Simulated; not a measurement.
# HSCl (triplet): inputs that go wrong at distance Cl1–H2 along a hydrogen transfer = 1.823 Å

1 input is run for HSCl (triplet) as typed; the log has to tell whether the result can be used and what must change.

The runs use an electronic-structure code, Gaussian basis; the settings change from run to run.

### 1 What is computed

The geometry derives from fragments relaxed apart (PBE0/def2-TZVP) and kept rigid, so it is no stationary point. A hydrogen atom is moved between rigid fragments.

3 atoms, charge 0, spin multiplicity 3.

Atoms are counted from 1 here; the program's logs count them from 0.

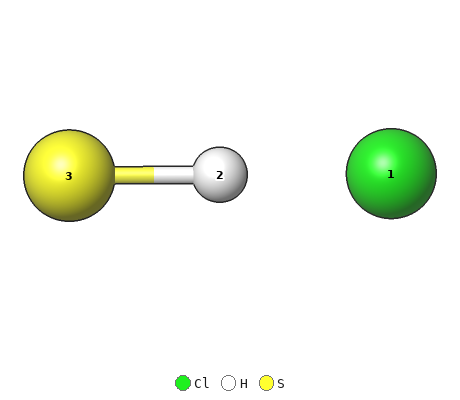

The structure; chlorine green, hydrogen white, sulfur yellow; atoms are numbered from 1 in the order of the file.

Coordinates:

```tsv
atom	x (Å)	y (Å)	z (Å)
Cl1	0.0000	0.0000	-1.7477
H2	0.0000	0.0000	0.0753
S3	0.0000	0.0000	1.6723
```

### 2 Try 1

in.yaml reads:

```yaml
crystal:
  periodic: [false, false, false]
  atoms:
    - {symbol: Cl, position_ang: [0.000000, 0.000000, -1.747667]}
    - {symbol: H, position_ang: [0.000000, 0.000000, 0.075333]}
    - {symbol: S, position_ang: [0.000000, 0.000000, 1.672333]}
basis:
  gaussian: {orbitals: STO-3G}
magnetization: {spin_polarized: false, initial_magnetization: 2}
correlation: {method: fic_mrcisd_q, electrons: all, active_space: {window: {electrons: 4, orbitals: 4}, states: [{multiplicity: 3, irrep: 12, weights: [1]}]}}
```

The run is started by

```bash
$ dft run in.yaml --threads 1 --pin off --events-out ev --progress --plain --max-ram 2393MiB
```

Standard output:

```text
Functional definition: HF
  name "HF"
  cite "Fock, Z. Phys. 61, 126 (1930) doi:10.1007/BF01340294"
  parent pbe
  exchange = exact_x
  correlation = 0
292 factors; integrals over basis functions are off by at most 5.1e-8 eV
mean field evaluation 1: about -23080.1167 eV, gradient 1.2e1 eV
mean field evaluation 2: about -23080.1379 eV, gradient 1.2e1 eV
mean field evaluation 4: about -23080.7312 eV, gradient 9.6e0 eV
mean field evaluation 8: about -23081.5315 eV, gradient 1.4e0 eV
mean field evaluation 16: about -23081.1452 eV, gradient 1.8e0 eV
mean field evaluation 32: about -23076.4162 eV, gradient 2.4e1 eV
mean field evaluation 64: about -23081.4547 eV, gradient 1.3e0 eV
mean field evaluation 96: about -23081.0221 eV, gradient 2.7e0 eV
mean field evaluation 128: about -23080.4213 eV, gradient 1.2e-6 eV
mean field -23081.54358220 eV, -848.2310814137 hartree, gradient 4.8e-6 eV, S^2 2.000000; 13 other end points of the search recorded, 0 dependent functions left out
reference -23081.54358220 eV, -848.2310814137 hartree; 18, 16 occupied and 1, 3 virtual orbitals, 292 factors
Error: the irrep 12 is not accepted for these orbitals, which take A1, B1, B2, A2, or 1 to 4
```

It took 0.6 s on 1 thread of Intel Xeon Platinum 8375C at 2.90GHz, shared host.

What is wrong: The run stopped with an error. The symmetry label isn't in the molecule's group. Fix: name an irrep that the log lists.

### 3 Summary

```tsv
try	level	ended	cause	time
1	MRCISD+Q(4,4)/STO-3G	stopped by an error	the symmetry label isn't in the molecule's group	0.6 s
```

1 stopped by an error.
